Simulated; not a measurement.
# Meshes and cutoff for the phonons of NaI (Fm-3m), part 2 of 3

Aim: how dense must the meshes and how high the cutoff be for the phonons of NaI (Fm-3m)?

DFT PBE, scalar-relativistic, plane waves, PAW.

So far, highest frequency on the path or at a solved wavevector (cm⁻¹): 164 in steps 3, 4 and 6. The relaxed cell has a = 6.528 Å (conventional setting).

**7. Side by side**

Times are for 4 threads of Arm Neoverse V2, shared host. The series side by side:

```csv
no.,q mesh,k-mesh,mean frequency (cm⁻¹),zero-point energy per atom (meV),lowest frequency on the path (cm⁻¹),time,memory (GiB)
1,2×2×2,8×8×8,83.6,15.54,0,18 s,0.72
2,3×3×3,9×9×9,83.1,15.45,0,62 s,1.2
3,6×6×6,12×12×12,83.1,15.46,0,17 min,4.1
```

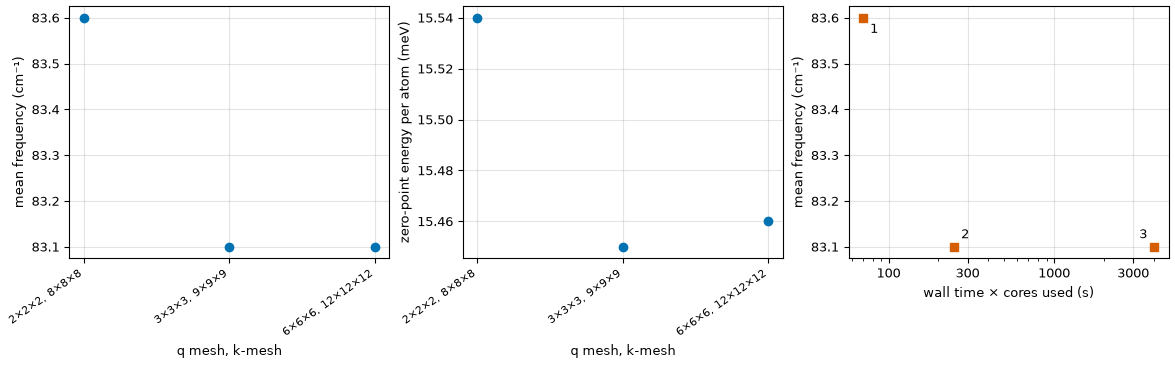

The series as plots; the last panel sets the first result against cost, with the runs numbered as in the table.

The phonon density of states has structure finer than the step of the table below, so its rows give means over 10 cm⁻¹, whole bins alone (the curve runs from 1 to 165 cm⁻¹). Peaks (cm⁻¹: height): 2×2×2, 8×8×8 45.0: 0.167, 65.0: 0.108, 101.0: 0.127; 3×3×3, 9×9×9 47.0: 0.174, 67.0: 0.105, 103.0: 0.229; 6×6×6, 12×12×12 47.0: 0.154, 65.0: 0.107, 103.0: 0.287.

The runs together. The phonon density of states by wavenumber; means over each step; values in 1/cm⁻¹/cell:

```csv
wavenumber (cm⁻¹),"2×2×2, 8×8×8","3×3×3, 9×9×9","6×6×6, 12×12×12"
10,0.00133,0.00224,0.00156
20,0.00676,0.00889,0.00718
30,0.0224,0.0227,0.0217
40,0.0914,0.0682,0.0719
50,0.0875,0.103,0.100
60,0.0528,0.0463,0.0588
70,0.0378,0.0480,0.0386
80,7.0e-6,1.7e-4,6.0e-6
90,0.00133,0,0
100,0.0839,0.102,0.0902
110,0.101,0.106,0.114
120,0.0305,0.0147,0.0192
130,0.0176,0.0167,0.0204
140,0.0201,0.0185,0.0198
150,0.0233,0.0212,0.0197
160,0.0227,0.0215,0.0168
```

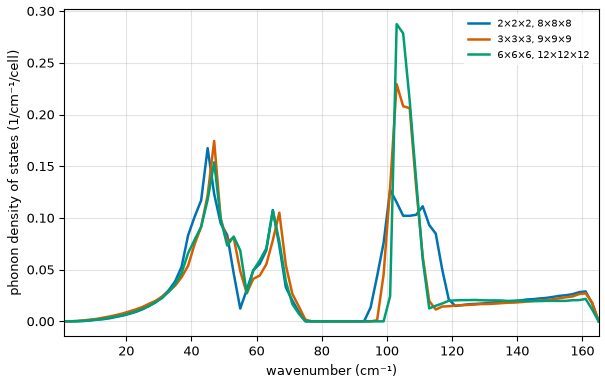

Phonon density of states, plotted against wavenumber.

The runs together, line C_V. C_V against temperature; values in J/mol-atom/K:

```csv
temperature (K),"2×2×2, 8×8×8","3×3×3, 9×9×9","6×6×6, 12×12×12"
0,0,0,0
50,15.8,15.8,15.8
100,21.8,21.8,21.8
150,23.4,23.5,23.5
200,24.1,24.1,24.1
250,24.4,24.4,24.4
300,24.5,24.6,24.6
350,24.6,24.7,24.7
400,24.7,24.7,24.7
450,24.8,24.8,24.8
500,24.8,24.8,24.8
550,24.8,24.8,24.8
600,24.8,24.8,24.8
650,24.9,24.9,24.9
700,24.9,24.9,24.9
750,24.9,24.9,24.9
800,24.9,24.9,24.9
850,24.9,24.9,24.9
900,24.9,24.9,24.9
950,24.9,24.9,24.9
1000,24.9,24.9,24.9
```

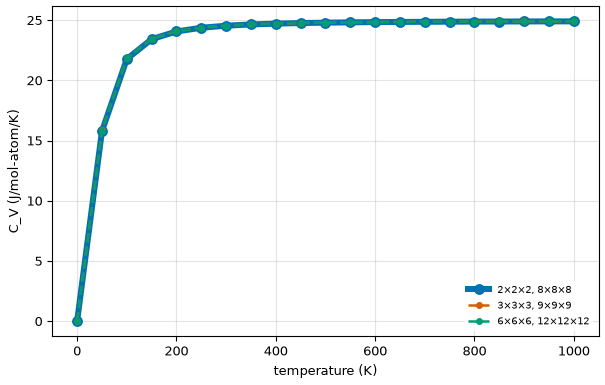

C_V against temperature.

**8. Another k mesh, k-mesh 2×2×2, q mesh 2×2×2**

The k mesh is changed to 2×2×2 on a small fixed q mesh, to find the coarsest that serves.

File input.yaml:

```yaml
crystal:
  lattice:
    - [0.0, 3.2640968181, 3.2640968181]
    - [3.2640968181, 0.0, 3.2640968181]
    - [3.2640968181, 3.2640968181, 0.0]
  atoms:
    - { symbol: Na, position: [0.0, 0.0, 0.0] }
    - { symbol: I, position: [0.5, 0.5, 0.5] }
kpoints:
  mp_grid: { grid: [2, 2, 2] }
hamiltonian:
  xc: pbe
scf:
  occupations: { method: fixed }
output:
  eigenvalues: true
phonons:
  method: dfpt
  dielectric: true
  rigid_motions: translations
  qmesh: [2, 2, 2]
  temperatures: { t_max: 1000, t_step: 50 }
  qpath:
    path:
      - [[0.0, 0.0, 0.0], [0.5, 0.0, 0.5], [0.625, 0.25, 0.625]]
      - [[0.375, 0.375, 0.75], [0.0, 0.0, 0.0], [0.5, 0.5, 0.5], [0.5, 0.25, 0.75], [0.5, 0.0, 0.5]]
    npoints: 10
```

Command:

```
dft run input.yaml --threads 4 --pin off --max-ram 7168MiB --backend cpu --events-out ev --progress --plain --runs-dir out
```

Numbers of over 12 decimals in the logs are rounded to 6 here.

Log:

```text
[...]
Crystal: 2 atoms, lattice volume = 69.554 Å³
Basis set: ecut = 420 eV, 1363 PW (Γ), exchange–correlation on 64×64×64 points (8 copies of the dense FFT grid, shifted against one another)
Bands: 17, of which v1, the nominal top of the filled ones, is band 13 counted from 1 (12 counted from 0)
Symmetry: 48 space group operations
k-points: 4 of 8 (irreducible under 8 space group operations)
[...]
SCF iter   1: F=—  HF=-9001.498131 eV  |F-HF|=—  |Δ(HF+E_count)|=         —  Δρ=4.08e-3  dr2=3.14e-2  ethr=1.77e-3  ⟨swp⟩=5.0  Hψ=300  notcnv=0  defer=5
[...]
SCF iter   8: F=-9001.490540 eV  HF=-9001.490540 eV  |F-HF|=1.82e-12  |Δ(HF+E_count)|=  1.06e-10  Δρ=6.58e-8  dr2=6.38e-12  ethr=1.00e-12  ⟨swp⟩=8.8  Hψ=403  notcnv=0
SCF 1 converged in 8 iterations: F = -9001.490540 eV  dr2 = 6.38e-12
[...]
DFPT response loops at Γ: preconditioner auto → none (the input reference at scf.mixing.eps_inf says where Resta's filter doesn't serve); β = 0.50; Broyden in place of MSR1
── the response to a field inside a basis, on 4×4×4 k-points: an SCF that follows is theirs, and a resumed run solves both again ──
Bands: 14, of which v1, the nominal top of the filled ones, is band 13 counted from 1 (12 counted from 0)
k-points: 10 of 64 (irreducible under 12 space group operations)
[...]
Eigensolver: Dense (10 Hₖ)
SCF iter   1: F=—  HF=-9001.890637 eV  |F-HF|=—  |Δ(HF+E_count)|=         —  Δρ=4.10e-3  dr2=3.15e-2  ethr=1.00e-1
[...]
SCF iter   5: F=-9001.883029 eV  HF=-9001.883029 eV  |F-HF|=2.89e-8  |Δ(HF+E_count)|=   7.79e-6  Δρ=8.41e-6  dr2=2.47e-8  ethr=1.66e-8
SCF 1 converged in 5 iterations: F = -9001.883029 eV  dr2 = 2.47e-8
[...]
WARN: field response: ε∞ stands inside a basis, on 4×4×4 points; the force constants stand on the 2×2×2 k-mesh, whose period is 8.77 times the interband length at k = (0.0000, 0.0000, 0.0000), direct gap 3.509 eV, under 14: take them and everything formed from them as unconverged, and compare with a denser kpoints.mp_grid
[...]
SCF converged after 8 iterations
Free energy (F): -9001.490540 eV
[...]
Internal energy: -9001.490540 eV  (E = F + TS)
E sigma→0 (E₀):  -9001.490540 eV
Fermi energy:    2.972990 eV
[...]
--- Band table (eV) ---
  k-point 0: bands = [... 9 lower, -7.9365, 2.9730, 2.9730, 2.9730, 6.4818, 10.8465, 10.8465, 10.8465]
  k-point 1: bands = [... 9 lower, -7.6396, 0.8451, 2.7031, 2.7031, 8.0008, 10.3107, 10.3107, 11.4351]
  k-point 2: bands = [... 9 lower, -7.5653, 1.1239, 2.2486, 2.2486, 7.3254, 8.5171, 12.6836, 14.0392]
  k-point 3: bands = [... 9 lower, -7.5653, 1.1239, 2.2486, 2.2486, 7.3254, 8.5171, 12.6836, 14.0392]
--- Phonons (Γ-DFPT): 2 representative perturbations + reference, on 4 of 8 k-points (Σ response iterations 6) ---
  k mesh reduced under 8 symmetry operations, with k and −k counted as one. Each operation leaves every solved perturbation unchanged. A smaller set is not considered because the run solves the response to a homogeneous field
  ASR residual: 1.662e-5 → 0.000e0 eV/Å²; symmetrization residual: 3.068e-6 eV/Å²
  ASR residual per site (eV/Å²): 1.66e-5 5.46e-6
  Γ frequencies (cm⁻¹): 0.00 0.00 0.00 94.74 94.74 94.74
  ε∞ (high-frequency dielectric tensor):
        3.330472     0.000000    -0.000000
        0.000000     3.330472    -0.000000
       -0.000000    -0.000000     3.330472
  ε⁰ (static dielectric tensor: ions relaxed, cell fixed):
        9.254195    -0.000000     0.000000
       -0.000000     9.254195     0.000000
        0.000000     0.000000     9.254195
  ε⁰ − ε∞ (ionic part):
        5.923723    -0.000000     0.000000
       -0.000000     5.923723     0.000000
        0.000000     0.000000     5.923723
  softest optical mode at Γ: 94.74 cm⁻¹; the repairs (sum rule, projections) moved no ω² at Γ by more than (0.64 cm⁻¹)²
  Born effective charges Z* (e; rows j = field, columns β = displacement):
    site 0:
         1.20948   -0.00000   -0.00000
         0.00000    1.20948    0.00000
         0.00000    0.00000    1.20948
    site 1:
        -1.20948    0.00000    0.00000
        -0.00000   -1.20948   -0.00000
        -0.00000   -0.00000   -1.20948
  Z* charge neutrality: 2.619e-4 e pre-enforcement
  solved inside a basis spanned on kpoints, on 4×4×4 k-points, its susceptibility summed on 8×8×8: ε∞ is read to err by 7.2e-3, Z* by 1.8e-2 e (field_mesh: kpoints solves on kpoints); Z* is corrected for what the basis lacks
  optical modes at Γ without the LO–TO term, one row a degenerate level:
      ω (cm⁻¹)  modes    IR ((D/Å)²/amu)
         94.74      3             5.2018
  optical modes at Γ + LO–TO along q̂ = [1.0000, 0.0000, 0.0000]:
      ω (cm⁻¹)  modes    IR ((D/Å)²/amu)
         94.74      2             3.4679
        157.93      1             1.7339
  optical modes at Γ + LO–TO along q̂ = [0.0000, 1.0000, 0.0000]:
      ω (cm⁻¹)  modes    IR ((D/Å)²/amu)
         94.74      2             3.4679
        157.93      1             1.7339
  optical modes at Γ + LO–TO along q̂ = [0.0000, 0.0000, 1.0000]:
      ω (cm⁻¹)  modes    IR ((D/Å)²/amu)
         94.74      2             3.4679
        157.93      1             1.7339
--- Phonons (arbitrary-q DFPT): 3 irreducible q on the 2×2×2 mesh ---
[...]
interpolated dispersion: 63 rows × 6 modes
[...]
zero-point energy: 0.026079 eV/cell   skipped modes (ω ≤ 0): 42, of them read as no rigid motion or as one in doubt: 39 (2.607e-1 modes/cell left out, lowest -11.62 cm⁻¹)   left out of the sums: 4.36e-2 of the cell's modes: C_V's classical limit lies that fraction below 3 k_B per atom; for a crystal, a wire or a layer, F and S can be off by more, and a phonons.interpolated_qmesh denser along its periods is the remedy for the sampling
```

Run time: 6.3 s. Hardware: 4 threads of Arm Neoverse V2, shared host; peak memory 0.63 GiB.

The run finished; it serves as a test, and its numbers are not taken as the result.

**9. Another k mesh, k-mesh 4×4×4, q mesh 2×2×2**

The k mesh is changed to 4×4×4 on a small fixed q mesh, to find the coarsest that serves.

input.yaml: that of step 8 with these lines changed.

```diff
@@ -9,3 +9,3 @@
 kpoints:
-  mp_grid: { grid: [2, 2, 2] }
+  mp_grid: { grid: [4, 4, 4] }
 hamiltonian:
```

Log:

```text
[...]
Crystal: 2 atoms, lattice volume = 69.554 Å³
Basis set: ecut = 420 eV, 1363 PW (Γ), exchange–correlation on 64×64×64 points (8 copies of the dense FFT grid, shifted against one another)
Bands: 17, of which v1, the nominal top of the filled ones, is band 13 counted from 1 (12 counted from 0)
Symmetry: 48 space group operations
k-points: 13 of 64 (irreducible under 8 space group operations, time reversal used)
[...]
SCF iter   1: F=—  HF=-9001.880043 eV  |F-HF|=—  |Δ(HF+E_count)|=         —  Δρ=6.00e-4  dr2=5.91e-4  ethr=1.77e-3  ⟨swp⟩=5.2  Hψ=982  notcnv=0  defer=21
[...]
SCF iter  10: F=-9001.879868 eV  HF=-9001.879868 eV  |F-HF|=5.46e-12  |Δ(HF+E_count)|=   1.17e-9  Δρ=6.42e-8  dr2=1.39e-12  ethr=1.00e-12  ⟨swp⟩=8.0  Hψ=1524  notcnv=0
SCF 1 converged in 10 iterations: F = -9001.879868 eV  dr2 = 1.39e-12
[...]
Bands: 14, of which v1, the nominal top of the filled ones, is band 13 counted from 1 (12 counted from 0)
k-points: 10 of 64 (irreducible under 12 space group operations)
[...]
Eigensolver: Dense (10 Hₖ)
SCF iter   1: F=—  HF=-9001.883362 eV  |F-HF|=—  |Δ(HF+E_count)|=         —  Δρ=1.51e-4  dr2=2.62e-5  ethr=1.00e-1
[...]
SCF iter   4: F=-9001.883358 eV  HF=-9001.883358 eV  |F-HF|=3.79e-9  |Δ(HF+E_count)|=   2.99e-7  Δρ=2.36e-6  dr2=2.26e-9  ethr=9.22e-10
SCF 1 converged in 4 iterations: F = -9001.883358 eV  dr2 = 2.26e-9
[...]
SCF converged after 10 iterations
Free energy (F): -9001.879868 eV
[...]
Internal energy: -9001.879868 eV  (E = F + TS)
E sigma→0 (E₀):  -9001.879868 eV
Fermi energy:    2.807371 eV
[...]
--- Band table (eV; the first three rows and the last of 13) ---
  k-point 0: bands = [... 9 lower, -8.1443, 2.8074, 2.8074, 2.8074, 6.3830, 10.7638, 10.7638, 10.7638]
  k-point 1: bands = [... 9 lower, -8.0052, 1.5705, 2.6689, 2.6689, 7.6709, 10.2688, 10.7744, 10.7744]
  k-point 2: bands = [... 9 lower, -7.8553, 0.7180, 2.5418, 2.5418, 7.8972, 10.2477, 10.2477, 11.3509]
  k-point 12: bands = [... 9 lower, -7.7759, 1.4656, 1.4656, 1.9195, 8.5747, 10.2707, 10.2707, 10.6640]
[...]
ASR residual: 9.840e-5 → 0.000e0 eV/Å²; symmetrization residual: 1.340e-6 eV/Å²
  ASR residual per site (eV/Å²): 8.27e-5 9.84e-5
  Γ frequencies (cm⁻¹): 0.00 0.00 0.00 103.09 103.09 103.09
  ε∞ (high-frequency dielectric tensor):
        3.330841    -0.000000    -0.000000
       -0.000000     3.330841    -0.000000
       -0.000000    -0.000000     3.330841
  ε⁰ (static dielectric tensor: ions relaxed, cell fixed):
        8.335388    -0.000000    -0.000000
       -0.000000     8.335388     0.000000
       -0.000000     0.000000     8.335388
  ε⁰ − ε∞ (ionic part):
        5.004547    -0.000000    -0.000000
       -0.000000     5.004547     0.000000
       -0.000000     0.000000     5.004547
[...]
Born effective charges Z* (e; rows j = field, columns β = displacement):
    site 0:
         1.20967    0.00000   -0.00000
        -0.00000    1.20967    0.00000
        -0.00000    0.00000    1.20967
    site 1:
        -1.20967   -0.00000    0.00000
         0.00000   -1.20967   -0.00000
         0.00000   -0.00000   -1.20967
  Z* charge neutrality: 7.378e-5 e pre-enforcement
[...]
optical modes at Γ without the LO–TO term, one row a degenerate level:
      ω (cm⁻¹)  modes    IR ((D/Å)²/amu)
        103.09      3             5.2034
  optical modes at Γ + LO–TO along q̂ = [1.0000, 0.0000, 0.0000]:
      ω (cm⁻¹)  modes    IR ((D/Å)²/amu)
        103.09      2             3.4689
        163.08      1             1.7345
  optical modes at Γ + LO–TO along q̂ = [0.0000, 1.0000, 0.0000]:
      ω (cm⁻¹)  modes    IR ((D/Å)²/amu)
        103.09      2             3.4689
        163.08      1             1.7345
  optical modes at Γ + LO–TO along q̂ = [0.0000, 0.0000, 1.0000]:
      ω (cm⁻¹)  modes    IR ((D/Å)²/amu)
        103.09      2             3.4689
        163.08      1             1.7345
--- Phonons (arbitrary-q DFPT): 3 irreducible q on the 2×2×2 mesh ---
[...]
interpolated dispersion: 63 rows × 6 modes
[...]
```

Wall time 9.3 s (4 threads); peak memory 0.51 GiB.

The run finished; it serves as a test, and its numbers are not taken as the result.

**10. Another k mesh, k-mesh 6×6×6, q mesh 2×2×2**

The k mesh is changed to 6×6×6 on a small fixed q mesh, to find the coarsest that serves.

input.yaml: that of step 9 with these lines changed.

```diff
@@ -9,3 +9,3 @@
 kpoints:
-  mp_grid: { grid: [4, 4, 4] }
+  mp_grid: { grid: [6, 6, 6] }
 hamiltonian:
```

Log:

```text
[...]
Crystal: 2 atoms, lattice volume = 69.554 Å³
Basis set: ecut = 420 eV, 1363 PW (Γ), exchange–correlation on 64×64×64 points (8 copies of the dense FFT grid, shifted against one another)
Bands: 17, of which v1, the nominal top of the filled ones, is band 13 counted from 1 (12 counted from 0)
Symmetry: 48 space group operations
k-points: 30 of 216 (irreducible under 8 space group operations, time reversal used)
[...]
optical modes at Γ + LO–TO along q̂ = [0.0000, 1.0000, 0.0000]:
      ω (cm⁻¹)  modes    IR ((D/Å)²/amu)
        103.31      2             3.4693
        163.22      1             1.7346
  optical modes at Γ + LO–TO along q̂ = [0.0000, 0.0000, 1.0000]:
      ω (cm⁻¹)  modes    IR ((D/Å)²/amu)
        103.31      2             3.4693
        163.22      1             1.7346
--- Phonons (arbitrary-q DFPT): 3 irreducible q on the 2×2×2 mesh ---
[...]
interpolated dispersion: 63 rows × 6 modes
[...]
[key lines of the parts left out:]
SCF converged after 11 iterations
Free energy (F): -9001.884872 eV
Fermi energy:    2.802867 eV
```

Run time: 16 s. Hardware: 4 threads; peak memory 0.56 GiB; 60 s of CPU time.

Frequencies (cm⁻¹) solved at each irreducible wavevector; negative means imaginary. Frequencies by wavevector, by row:

```csv
q in reciprocal lattice units,star,mode 1,mode 2,mode 3,mode 4,mode 5,mode 6
0 0 0,1,0,0,0,103.3,103.3,103.3
0 0 -0.5,4,46,46,74.3,102.5,102.5,164
0 -0.5 -0.5,3,38.7,38.7,60.1,107,107,112.8
```

The highest optical mode at the zone centre (no LO-TO term) is 103.3 cm⁻¹, +0.0 cm⁻¹ against the base run.

**11. Another k mesh, q mesh 2×2×2**

The k mesh is changed to 8×8×8 on a small fixed q mesh, to find the coarsest that serves.

input.yaml: that of step 10 with these lines changed.

```diff
@@ -9,3 +9,3 @@
 kpoints:
-  mp_grid: { grid: [6, 6, 6] }
+  mp_grid: { grid: [8, 8, 8] }
 hamiltonian:
```

Log:

```text
[...]
Crystal: 2 atoms, lattice volume = 69.554 Å³
Basis set: ecut = 420 eV, 1363 PW (Γ), exchange–correlation on 64×64×64 points (8 copies of the dense FFT grid, shifted against one another)
Bands: 17, of which v1, the nominal top of the filled ones, is band 13 counted from 1 (12 counted from 0)
Symmetry: 48 space group operations
k-points: 59 of 512 (irreducible under 8 space group operations, time reversal used)
[...]
optical modes at Γ + LO–TO along q̂ = [0.0000, 1.0000, 0.0000]:
      ω (cm⁻¹)  modes    IR ((D/Å)²/amu)
        103.31      2             3.4690
        163.22      1             1.7345
  optical modes at Γ + LO–TO along q̂ = [0.0000, 0.0000, 1.0000]:
      ω (cm⁻¹)  modes    IR ((D/Å)²/amu)
        103.31      2             3.4690
        163.22      1             1.7345
--- Phonons (arbitrary-q DFPT): 3 irreducible q on the 2×2×2 mesh ---
[...]
interpolated dispersion: 63 rows × 6 modes
[...]
[key lines of the parts left out:]
SCF converged after 10 iterations
Free energy (F): -9001.884980 eV
Fermi energy:    2.802693 eV
```

Elapsed: 29 s, on 4 threads; peak memory 0.74 GiB.

Frequencies (cm⁻¹) solved at each irreducible wavevector; negative means imaginary. Frequencies by wavevector, by row:

```csv
q in reciprocal lattice units,star,mode 1,mode 2,mode 3,mode 4,mode 5,mode 6
0 0 0,1,0,0,0,103.3,103.3,103.3
0 0 -0.5,4,46.1,46.1,74.3,102.5,102.5,164
0 -0.5 -0.5,3,38.8,38.8,60.1,107,107,112.8
```

The highest optical mode at the zone centre (no LO-TO term) is 103.3 cm⁻¹, +0.0 cm⁻¹ against the base run.

**12. Another k mesh, k-mesh 12×12×12, q mesh 2×2×2**

The k mesh is changed to 12×12×12 on a small fixed q mesh, to find the coarsest that serves.

input.yaml: that of step 11 with these lines changed.

```diff
@@ -9,3 +9,3 @@
 kpoints:
-  mp_grid: { grid: [8, 8, 8] }
+  mp_grid: { grid: [12, 12, 12] }
 hamiltonian:
```

Log:

```text
[...]
Crystal: 2 atoms, lattice volume = 69.554 Å³
Basis set: ecut = 420 eV, 1363 PW (Γ), exchange–correlation on 64×64×64 points (8 copies of the dense FFT grid, shifted against one another)
Bands: 17, of which v1, the nominal top of the filled ones, is band 13 counted from 1 (12 counted from 0)
Symmetry: 48 space group operations
k-points: 163 of 1728 (irreducible under 8 space group operations, time reversal used)
[...]
optical modes at Γ + LO–TO along q̂ = [0.0000, 1.0000, 0.0000]:
      ω (cm⁻¹)  modes    IR ((D/Å)²/amu)
        103.31      2             3.4705
        163.25      1             1.7353
  optical modes at Γ + LO–TO along q̂ = [0.0000, 0.0000, 1.0000]:
      ω (cm⁻¹)  modes    IR ((D/Å)²/amu)
        103.31      2             3.4705
        163.25      1             1.7353
--- Phonons (arbitrary-q DFPT): 3 irreducible q on the 2×2×2 mesh ---
[...]
interpolated dispersion: 63 rows × 6 modes
[...]
[key lines of the parts left out:]
SCF converged after 11 iterations
Free energy (F): -9001.884986 eV
Fermi energy:    2.802694 eV
```

Wall time 60 s (4 threads); peak memory 1.4 GiB.

The highest optical mode at the zone centre (no LO-TO term) is 103.3 cm⁻¹, +0.0 cm⁻¹ against the base run.

(Continued in part 3 of 3.)

[Logs are printed without paths, hosts, clocks, repeated set-up lines and the standing remarks that a program may print on its own settings, such as how far it seeks lower states.]

[Hosts, paths, dates, database ids (printed as entryN), source tags and the programs' standing remarks are cut or masked in the printed files.]
